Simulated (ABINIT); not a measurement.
# TlInTe2 (I4/mcm): modes at Γ and the response to a field

Which modes does TlInTe2 (I4/mcm) have at the zone centre?

Calculated with ABINIT 10.8.3; DFT LDA, scalar-relativistic, plane waves, HGH norm-conserving pseudopotentials.

## 1. The structure

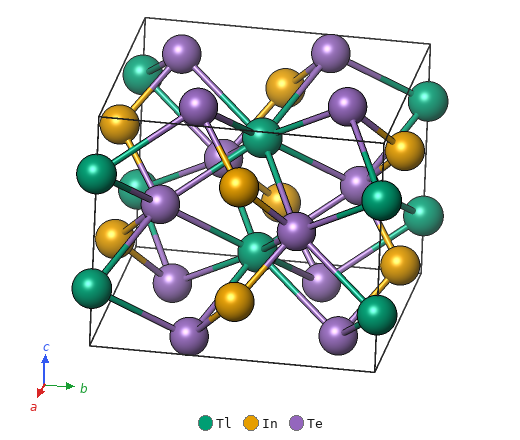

The starting structure, seen slightly off an axis (thallium teal, indium orange, tellurium purple). This picture shows the conventional cell, with its axes. Some periodic images of atoms are drawn too.

As a file:

```cif
data_structure
_symmetry_space_group_name_H-M 'P 1'
_symmetry_Int_Tables_number 1
_cell_length_a 6.9890
_cell_length_b 6.9890
_cell_length_c 6.9890
_cell_angle_alpha 105.323
_cell_angle_beta 105.323
_cell_angle_gamma 118.131
_cell_volume 258.23
loop_
_atom_site_label
_atom_site_type_symbol
_atom_site_fract_x
_atom_site_fract_y
_atom_site_fract_z
_atom_site_occupancy
Tl1 Tl 0.25000 0.25000 0.00000 1
Tl2 Tl 0.75000 0.75000 0.00000 1
In3 In 0.75000 0.25000 0.50000 1
In4 In 0.25000 0.75000 0.50000 1
Te5 Te 0.68000 0.18000 0.86000 1
Te6 Te 0.18000 0.32000 0.50000 1
Te7 Te 0.32000 0.82000 0.14000 1
Te8 Te 0.82000 0.68000 0.50000 1
```

## 2. A first look

A first run with smearing and empty bands tells whether the crystal has a gap, which decides between fixed occupations and smearing later on.

probe.abi reads:

```
# ground state
tolvrs 1.0d-08
prtden 1
prtwf 1

# basis, mesh and filling
ecut 20.0
ixc 7
ngkpt 4 4 4
nshiftk 1
shiftk 0.0 0.0 0.0
istwfk *1
occopt 7
tsmear 0.005
nband 26
nstep 100
diemac 9.0
prtebands 0
prtgsr 0
useylm 1

# cell and atoms
acell 13.20729231 13.20729231 13.20729231
rprim 
    -0.6065247027 0.6065247027 0.5140579442
    0.6065247027 -0.6065247027 0.5140579442
    0.6065247027 0.6065247027 -0.5140579442
ntypat 3
znucl 81 49 52
natom 8
typat 1 1 2 2 3 3 3 3
xred 
    0.25 0.25 0.0
    0.75 0.75 0.0
    0.75 0.25 0.5
    0.25 0.75 0.5
    0.6800000000 0.1800000000 0.8600000000
    0.1800000000 0.3200000000 0.5
    0.3200000000 0.8200000000 0.1400000000
    0.8200000000 0.6800000000 0.5
pp_dirpath "./pseudo"
pseudos "Tl.hgh, In.hgh, Te.hgh"
```

The run is started by

```sh
OMP_NUM_THREADS=1 mpirun -n 13 abinit probe.abi > probe.log
```

Numbers of over 12 decimals in the logs are rounded to 6 here.

probe.abo, the main output file:

```text
[banners, grids, parts of the stress and lines that vanish by symmetry left out]
- input  file    -> probe.abi
- output file    -> probe.abo
- root for input  files -> probei
[...]
Symmetries : space group I4/m c m (#140); Bravais tI (body-center tetrag.)
[...]
mpw =        7481          nfft =      157464          nkpt =          13
[...]
== DATASET  1 ==================================================================
[...]
cutoff_energies: {ecut:  20.0, pawecutdg:  -1.0, }
[...]
Exchange-correlation functional for the present dataset will be:
  LDA: Perdew-Wang 92 LSD fit to Ceperley-Alder data - ixc=7
[...]
ETOT  1  -41.395627977338    -4.140E+01 1.176E-02 5.486E+02
 ETOT  2  -41.513232364138    -1.176E-01 2.014E-03 3.830E+01
 ETOT  3  -41.519529749933    -6.297E-03 1.206E-03 1.434E+00
 ETOT  4  -41.519692975970    -1.632E-04 3.268E-04 2.736E-02
 ETOT  5  -41.519695661234    -2.685E-06 1.775E-04 1.295E-04
 ETOT  6  -41.519695681098    -1.986E-08 2.104E-04 9.075E-06
 ETOT  7  -41.519695682033    -9.351E-10 9.883E-05 1.162E-07
 ETOT  8  -41.519695682050    -1.738E-11 1.214E-04 2.015E-09
 At SCF step    8       vres2   =  2.01E-09 < tolvrs=  1.00E-08 =>converged.
[...]
sigma(1 1)=  8.62188029E-05  sigma(3 2)=  0.00000000E+00
  sigma(2 2)=  8.62188029E-05  sigma(3 1)=  0.00000000E+00
  sigma(3 3)=  1.13772372E-04  sigma(2 1)=  0.00000000E+00
[...]
convergence: {deltae: -1.738E-11, res2:  2.015E-09, residm:  1.214E-04, diffor: null, }
etotal    :  -4.15196957E+01
[...]
sigma(1 1)=  8.62188029E-05  sigma(3 2)=  0.00000000E+00
  sigma(2 2)=  8.62188029E-05  sigma(3 1)=  0.00000000E+00
  sigma(3 3)=  1.13772372E-04  sigma(2 1)=  0.00000000E+00
[...]
- sigma(1 1)=  2.53664476E+00  sigma(3 2)=  0.00000000E+00
- sigma(2 2)=  2.53664476E+00  sigma(3 1)=  0.00000000E+00
- sigma(3 3)=  3.34729876E+00  sigma(2 1)=  0.00000000E+00
[...]
fcart      5.4210108624E-20  1.0842021725E-19  6.4685372826E-20
           strten      8.6218802898E-05  8.6218802898E-05  1.1377237247E-04
================================================================================

[key lines of the parts left out:]
pressure_GPa:  -2.8069E+00
```

Wall time 9.5 s (13 MPI ranks of Arm Neoverse V1, shared host); 2 min of CPU time.

Numbers from this step:

```yaml
volume_per_atom: 32.28 Å³
pressure: -2.807 GPa
gap_on_the_k_mesh: 0.4495 eV
```

A gap of 0.45 eV opens on this mesh, so the crystal is taken as an insulator; the printed pressure holds the stress of the finite basis too.

## 3. Relaxation

The harmonic expansion needs vanishing forces, and a free crystal bears no stress, so cell and atoms are brought to rest. Stress is more sensitive to the basis than forces are: the last 3 Ha under the cutoff are smoothed with ecutsm, and the cutoff is raised above that of the later runs.

relax.abi reads:

```
# relaxation
ionmov 2
optcell 2
dilatmx 1.08
ntime 40
tolmxf 1.0d-05
tolvrs 1.0d-14
prtwf 0
prtden 0
chksymtnons 0

# basis, mesh and filling
ecut 26.0
ecutsm 3.0
ixc 7
ngkpt 6 6 6
nshiftk 1
shiftk 0.0 0.0 0.0
istwfk *1
occopt 1
nband 18
nstep 100
diemac 9.0
prtebands 0
prtgsr 0
useylm 1

# cell and atoms
acell 13.20729231 13.20729231 13.20729231
rprim 
    -0.6065247027 0.6065247027 0.5140579442
    0.6065247027 -0.6065247027 0.5140579442
    0.6065247027 0.6065247027 -0.5140579442
ntypat 3
znucl 81 49 52
natom 8
typat 1 1 2 2 3 3 3 3
xred 
    0.25 0.25 0.0
    0.75 0.75 0.0
    0.75 0.25 0.5
    0.25 0.75 0.5
    0.6800000000 0.1800000000 0.8600000000
    0.1800000000 0.3200000000 0.5
    0.3200000000 0.8200000000 0.1400000000
    0.8200000000 0.6800000000 0.5
pp_dirpath "./pseudo"
pseudos "Tl.hgh, In.hgh, Te.hgh"
```

The run is started by

```sh
OMP_NUM_THREADS=1 mpirun -n 16 abinit relax.abi > relax.log
```

relax.abo, the main output file:

```text
[banners, grids, parts of the stress and lines that vanish by symmetry left out]
- input  file    -> relax.abi
- output file    -> relax.abo
- root for input  files -> relaxi
[...]
Symmetries : space group I4/m c m (#140); Bravais tI (body-center tetrag.)
[...]
mpw =       13945          nfft =      373248          nkpt =          30
[...]
== DATASET  1 ==================================================================
[...]
cutoff_energies: {ecut:  26.0, pawecutdg:  -1.0, }
[...]
Exchange-correlation functional for the present dataset will be:
  LDA: Perdew-Wang 92 LSD fit to Ceperley-Alder data - ixc=7
[...]
ETOT  1  -41.314813791820    -4.131E+01 3.718E-02 1.415E+03
 ETOT  2  -41.511283819594    -1.965E-01 1.608E-03 1.059E+02
 ETOT  3  -41.520625836693    -9.342E-03 1.499E-04 1.853E+00
 ETOT  4  -41.520750252184    -1.244E-04 4.364E-05 1.086E-01
 ETOT  5  -41.520759086070    -8.834E-06 4.942E-06 2.919E-03
[...]
At SCF step   16       vres2   =  4.31E-15 < tolvrs=  1.00E-14 =>converged.
[...]
sigma(1 1)=  8.39006307E-05  sigma(3 2)=  0.00000000E+00
  sigma(2 2)=  8.39006307E-05  sigma(3 1)=  0.00000000E+00
  sigma(3 3)=  1.10858813E-04  sigma(2 1)=  0.00000000E+00
[...]
convergence: {deltae:  7.816E-14, res2:  4.311E-15, residm:  1.387E-11, diffor: null, }
etotal    :  -4.15207599E+01
[...]
ETOT  1  -41.521957987602    -4.152E+01 1.042E+01 3.147E+00
[...]
At SCF step   14       vres2   =  7.71E-17 < tolvrs=  1.00E-14 =>converged.
[...]
sigma(1 1)=  7.43154064E-05  sigma(3 2)=  0.00000000E+00
  sigma(2 2)=  7.43154064E-05  sigma(3 1)=  0.00000000E+00
  sigma(3 3)=  9.87580862E-05  sigma(2 1)=  0.00000000E+00
[...]
convergence: {deltae:  3.553E-14, res2:  7.710E-17, residm:  4.713E-17, diffor: null, }
etotal    :  -4.15221136E+01
[...]
ETOT  1  -41.519300450416    -4.152E+01 5.952E+01 1.481E+02
[...]
At SCF step   14       vres2   =  1.45E-15 < tolvrs=  1.00E-14 =>converged.
[...]
sigma(1 1)= -4.44823353E-06  sigma(3 2)=  0.00000000E+00
  sigma(2 2)= -4.44823353E-06  sigma(3 1)=  0.00000000E+00
  sigma(3 3)= -2.16012774E-06  sigma(2 1)=  0.00000000E+00
[...]
convergence: {deltae:  1.272E-12, res2:  1.451E-15, residm:  7.728E-17, diffor: null, }
etotal    :  -4.15262223E+01
[...]
ETOT  1  -41.526299328645    -4.153E+01 1.709E-08 1.955E+00
[...]
At SCF step   13       vres2   =  2.43E-15 < tolvrs=  1.00E-14 =>converged.
[...]
sigma(1 1)=  4.05601763E-06  sigma(3 2)=  0.00000000E+00
  sigma(2 2)=  4.05601763E-06  sigma(3 1)=  0.00000000E+00
  sigma(3 3)=  8.24238141E-06  sigma(2 1)=  0.00000000E+00
[...]
convergence: {deltae: -1.158E-12, res2:  2.427E-15, residm:  2.237E-17, diffor: null, }
etotal    :  -4.15263858E+01
[...]
ETOT  1  -41.526478043312    -4.153E+01 7.759E-08 4.300E+00
[...]
sigma(1 1)=  1.24189893E-05  sigma(3 2)=  0.00000000E+00
  sigma(2 2)=  1.24189893E-05  sigma(3 1)=  0.00000000E+00
[...]
convergence: {deltae: -2.061E-13, res2:  3.270E-16, residm:  2.682E-17, diffor: null, }
etotal    :  -4.15266965E+01
[...]
ETOT  1  -41.526318943986    -4.153E+01 7.025E-01 1.497E+01
[...]
convergence: {deltae:  2.913E-13, res2:  3.572E-16, residm:  7.157E-17, diffor: null, }
etotal    :  -4.15272524E+01
[...]
ETOT  1  -41.526878325815    -4.153E+01 4.619E+01 9.360E+00
[...]
convergence: {deltae: -2.132E-13, res2:  5.157E-16, residm:  1.346E-16, diffor: null, }
etotal    :  -4.15275940E+01
[...]
ETOT  1  -41.527577570938    -4.153E+01 1.552E+00 1.205E+00
[...]
convergence: {deltae: -6.395E-13, res2:  4.467E-15, residm:  2.126E-16, diffor: null, }
etotal    :  -4.15276790E+01
[...]
ETOT  1  -41.527681089136    -4.153E+01 8.991E-04 1.788E-01
[...]
convergence: {deltae: -9.948E-13, res2:  7.905E-15, residm:  5.192E-17, diffor: null, }
etotal    :  -4.15276892E+01
[...]
ETOT  1  -41.527690678897    -4.153E+01 8.088E-07 2.150E-02
[...]
convergence: {deltae:  7.674E-13, res2:  4.899E-16, residm:  1.662E-17, diffor: null, }
etotal    :  -4.15276917E+01
[...]
ETOT  1  -41.527695097270    -4.153E+01 5.326E-01 2.414E-02
[...]
convergence: {deltae:  8.882E-13, res2:  2.631E-15, residm:  3.734E-17, diffor: null, }
etotal    :  -4.15276966E+01
[...]
ETOT  1  -41.527701869985    -4.153E+01 1.568E-01 1.916E-02
[...]
convergence: {deltae:  4.334E-13, res2:  2.094E-15, residm:  7.041E-18, diffor: null, }
etotal    :  -4.15277036E+01
[...]
ETOT  1  -41.527704995247    -4.153E+01 4.829E-04 7.403E-02
[...]
convergence: {deltae: -2.132E-14, res2:  1.083E-15, residm:  3.379E-17, diffor: null, }
etotal    :  -4.15277092E+01
[...]
ETOT  1  -41.527707483048    -4.153E+01 1.616E-04 6.976E-02
[...]
At SCF step   12       vres2   =  7.21E-15 < tolvrs=  1.00E-14 =>converged.
[...]
sigma(2 2)= -4.83605922E-07  sigma(3 1)=  0.00000000E+00
  sigma(3 3)= -2.74771011E-07  sigma(2 1)=  0.00000000E+00
[...]
convergence: {deltae: -1.691E-12, res2:  7.208E-15, residm:  3.435E-17, diffor: null, }
etotal    :  -4.15277110E+01
[...]
ETOT  1  -41.527710747537    -4.153E+01 8.441E-04 7.886E-03
[...]
ETOT 10  -41.527711150775    -1.748E-12 6.160E-17 1.938E-13
 ETOT 11  -41.527711150773     2.082E-12 3.009E-17 4.331E-15
 At SCF step   11       vres2   =  4.33E-15 < tolvrs=  1.00E-14 =>converged.
[...]
sigma(1 1)= -7.64864306E-08  sigma(3 2)=  0.00000000E+00
  sigma(2 2)= -7.64864306E-08  sigma(3 1)=  0.00000000E+00
  sigma(3 3)=  2.96380131E-08  sigma(2 1)=  0.00000000E+00
[...]
convergence: {deltae:  2.082E-12, res2:  4.331E-15, residm:  3.009E-17, diffor: null, }
etotal    :  -4.15277112E+01
[...]
At Broyd/MD step  15, gradients are converged :
[...]
sigma(1 1)= -7.64864306E-08  sigma(3 2)=  0.00000000E+00
  sigma(2 2)= -7.64864306E-08  sigma(3 1)=  0.00000000E+00
  sigma(3 3)=  2.96380131E-08  sigma(2 1)=  0.00000000E+00
[...]
- sigma(1 1)= -2.25030848E-03  sigma(3 2)=  0.00000000E+00
- sigma(2 2)= -2.25030848E-03  sigma(3 1)=  0.00000000E+00
- sigma(3 3)=  8.71980450E-04  sigma(2 1)=  0.00000000E+00
[...]
fcart      2.1175827758E-22 -1.0587908415E-22 -1.7181793387E-23
           strten     -7.6486430624E-08 -7.6486430624E-08  2.9638013099E-08
================================================================================

[key lines of the parts left out:]
pressure_GPa:   1.2095E-03
Total energy (etotal) [Ha]= -4.15277111507726E+01
```

Run time: 8.4 min. Hardware: 16 MPI ranks.

Relaxation path:

```csv
step,energy less that of the first step (eV),largest force (eV/Å),volume (Å³)
1,0.0000,0.2072,258.23
2,-0.0368,0.1442,256.08
3,-0.1486,0.3393,241.37
4,-0.1531,0.2759,242.42
5,-0.1615,0.1853,242.80
6,-0.1767,0.0414,241.41
7,-0.1860,0.0323,238.46
8,-0.1883,0.0237,236.53
9,-0.1886,0.0036,236.12
10,-0.1886,0.0041,236.06
11,-0.1888,0.0130,235.97
12,-0.1889,0.0183,235.86
13,-0.1891,0.0134,235.79
14,-0.1891,0.0043,235.79
15,-0.1892,0.0004,235.81
```

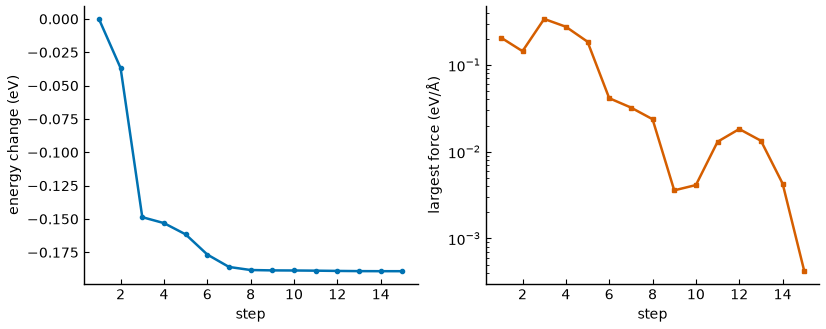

Energy and largest force along the relaxation.

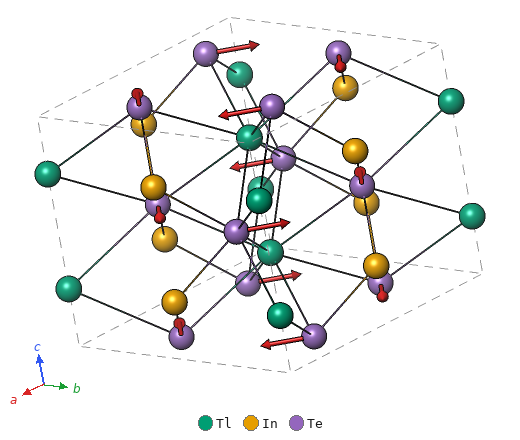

Displacements in the relaxation, exaggerated, measured against the changing cell; the longest in the cell stands for 0.05 Å. Some periodic images of atoms are drawn too.

```csv
"conventional cell, symmetrised",before,after,change
a (Å),8.478,8.237,-2.8 %
b (Å),8.478,8.237,-2.8 %
c (Å),7.185,6.951,-3.3 %
volume (Å³/atom),32.28,29.48,-8.7 %
```

The atoms that moved most (Å, as changes of fractional coordinates times the final cell):

```csv
atom,dx,dy,dz,length
Te5,0.035,0.035,0.000,0.049
Te7,-0.035,-0.035,0.000,0.049
Te6,-0.035,0.035,0.000,0.049
Te8,0.035,-0.035,0.000,0.049
```

Read from the output:

| Item | Value |
| --- | --- |
| volume per atom | 29.48 Å³ |
| pressure | 0.001210 GPa |

The volume changes by -8.7 % in this run and stands -8.7 % from the first cell.

## 4. Self-consistent run for the response

The response is built on these wavefunctions, so the potential is converged far more tightly than an energy would need. The mesh is shifted off Γ, since shifted meshes converge sums over the zone faster.

gs.abi reads:

```
# ground state
tolvrs 1.0d-16
prtden 1
prtwf 1

# basis, mesh and filling
ecut 20.0
ixc 7
ngkpt 6 6 6
nshiftk 1
shiftk 0.5 0.5 0.5
istwfk *1
occopt 1
nband 18
nstep 100
diemac 9.0
prtebands 0
prtgsr 0
useylm 1

# cell and atoms
acell 12.81733226 12.81733226 12.81733226
rprim 
    -0.6072305167 0.6072305167 0.5123887189
    0.6072305167 -0.6072305167 0.5123887189
    0.6072305167 0.6072305167 -0.5123887189
ntypat 3
znucl 81 49 52
natom 8
typat 1 1 2 2 3 3 3 3
xred 
    0.25 0.25 0.0
    0.75 0.75 0.0
    0.75 0.25 0.5
    0.25 0.75 0.5
    0.6842003474 0.1842003474 0.8684006948
    0.1842003474 0.3157996526 0.5
    0.3157996526 0.8157996526 0.1315993052
    0.8157996526 0.6842003474 0.5
pp_dirpath "./pseudo"
pseudos "Tl.hgh, In.hgh, Te.hgh"
```

The run is started by

```sh
OMP_NUM_THREADS=1 mpirun -n 16 abinit gs.abi > gs.log
```

gs.abo, the main output file:

```text
[banners, grids, parts of the stress and lines that vanish by symmetry left out]
- input  file    -> gs.abi
- output file    -> gs.abo
- root for input  files -> gsi
[...]
Symmetries : space group I4/m c m (#140); Bravais tI (body-center tetrag.)
[...]
mpw =        6826          nfft =      157464          nkpt =          28
[...]
== DATASET  1 ==================================================================
[...]
-    --> not optimal distribution: autoparal keyword recommended in input file <--
[...]
cutoff_energies: {ecut:  20.0, pawecutdg:  -1.0, }
[...]
Exchange-correlation functional for the present dataset will be:
  LDA: Perdew-Wang 92 LSD fit to Ceperley-Alder data - ixc=7
[...]
ETOT  1  -41.328073196817    -4.133E+01 3.343E-02 6.223E+02
 ETOT  2  -41.516546769476    -1.885E-01 1.045E-02 4.919E+01
 ETOT  3  -41.526630296519    -1.008E-02 8.392E-04 8.615E-01
 ETOT  4  -41.526819955171    -1.897E-04 1.188E-04 2.845E-02
 ETOT  5  -41.526838215451    -1.826E-05 3.619E-05 8.538E-04
[...]
ETOT 50  -41.526852856212    -5.826E-13 2.530E-12 1.597E-14
 ETOT 51  -41.526852856212     2.558E-13 7.029E-13 2.170E-17
 At SCF step   51       vres2   =  2.17E-17 < tolvrs=  1.00E-16 =>converged.
[...]
sigma(1 1)=  3.12953181E-06  sigma(3 2)=  0.00000000E+00
  sigma(2 2)=  3.12953181E-06  sigma(3 1)=  0.00000000E+00
  sigma(3 3)=  3.43896211E-06  sigma(2 1)=  0.00000000E+00
[...]
convergence: {deltae:  2.558E-13, res2:  2.170E-17, residm:  7.029E-13, diffor: null, }
etotal    :  -4.15268529E+01
[...]
sigma(1 1)=  3.12953181E-06  sigma(3 2)=  0.00000000E+00
  sigma(2 2)=  3.12953181E-06  sigma(3 1)=  0.00000000E+00
  sigma(3 3)=  3.43896211E-06  sigma(2 1)=  0.00000000E+00
[...]
- sigma(1 1)=  9.20740048E-02  sigma(3 2)=  0.00000000E+00
- sigma(2 2)=  9.20740048E-02  sigma(3 1)=  0.00000000E+00
- sigma(3 3)=  1.01177759E-01  sigma(2 1)=  0.00000000E+00
[...]
fcart     -5.2939559203E-23 -5.2939559203E-23  1.3396293386E-24
           strten      3.1295318131E-06  3.1295318131E-06  3.4389621134E-06
================================================================================

[key lines of the parts left out:]
pressure_GPa:  -9.5109E-02
```

It took 53 s on 16 MPI ranks; 14 min of CPU time.

Numbers from this step:

* pressure: -0.09511 GPa

The cell stands at -0.095 GPa, close enough for phonons.

## 5. Empty bands

Empty bands on the ground state's density check that the gap assumed so far is there in this cell.

gap.abi reads:

```
# empty bands on the ground state's density
iscf -2
getden_filepath "gso_DEN"
tolwfr 1.0d-12
nbdbuf 2
prtwf 0

# basis, mesh and filling
ecut 20.0
ixc 7
ngkpt 6 6 6
nshiftk 1
shiftk 0.0 0.0 0.0
istwfk *1
occopt 1
nband 22
nstep 100
diemac 9.0
prtebands 0
prtgsr 0
useylm 1

# cell and atoms
acell 12.81733226 12.81733226 12.81733226
rprim 
    -0.6072305167 0.6072305167 0.5123887189
    0.6072305167 -0.6072305167 0.5123887189
    0.6072305167 0.6072305167 -0.5123887189
ntypat 3
znucl 81 49 52
natom 8
typat 1 1 2 2 3 3 3 3
xred 
    0.25 0.25 0.0
    0.75 0.75 0.0
    0.75 0.25 0.5
    0.25 0.75 0.5
    0.6842003474 0.1842003474 0.8684006948
    0.1842003474 0.3157996526 0.5
    0.3157996526 0.8157996526 0.1315993052
    0.8157996526 0.6842003474 0.5
pp_dirpath "./pseudo"
pseudos "Tl.hgh, In.hgh, Te.hgh"
```

The run is started by

```sh
OMP_NUM_THREADS=1 mpirun -n 16 abinit gap.abi > gap.log
```

gap.abo, the main output file:

```text
[banners, grids, parts of the stress and lines that vanish by symmetry left out]
- input  file    -> gap.abi
- output file    -> gap.abo
- root for input  files -> gapi
[...]
Symmetries : space group I4/m c m (#140); Bravais tI (body-center tetrag.)
[...]
mpw =        6832          nfft =      157464          nkpt =          30
[...]
== DATASET  1 ==================================================================
[...]
cutoff_energies: {ecut:  20.0, pawecutdg:  -1.0, }
[...]
Exchange-correlation functional for the present dataset will be:
  LDA: Perdew-Wang 92 LSD fit to Ceperley-Alder data - ixc=7
[...]
-outvars: echo values of variables after computation
            acell      1.2817332260E+01  1.2817332260E+01  1.2817332260E+01 Bohr
================================================================================
```

Wall time 11 s (16 MPI ranks).

Numbers from this step:

```yaml
gap_on_the_k_mesh: 0.1842 eV
```

In this cell the gap on the mesh is 0.18 eV, direct, so fixed occupations hold.

(Continued in part 2 of 3.)

[Host names and launcher messages were left out of these logs when they were recorded.]

[Logs are printed without paths, hosts, clocks, repeated set-up lines and the standing remarks that a program may print on its own settings, such as how far it seeks lower states.]

[Hosts, paths, dates, database ids (printed as entryN), source tags and the programs' standing remarks are cut or masked in the printed files.]
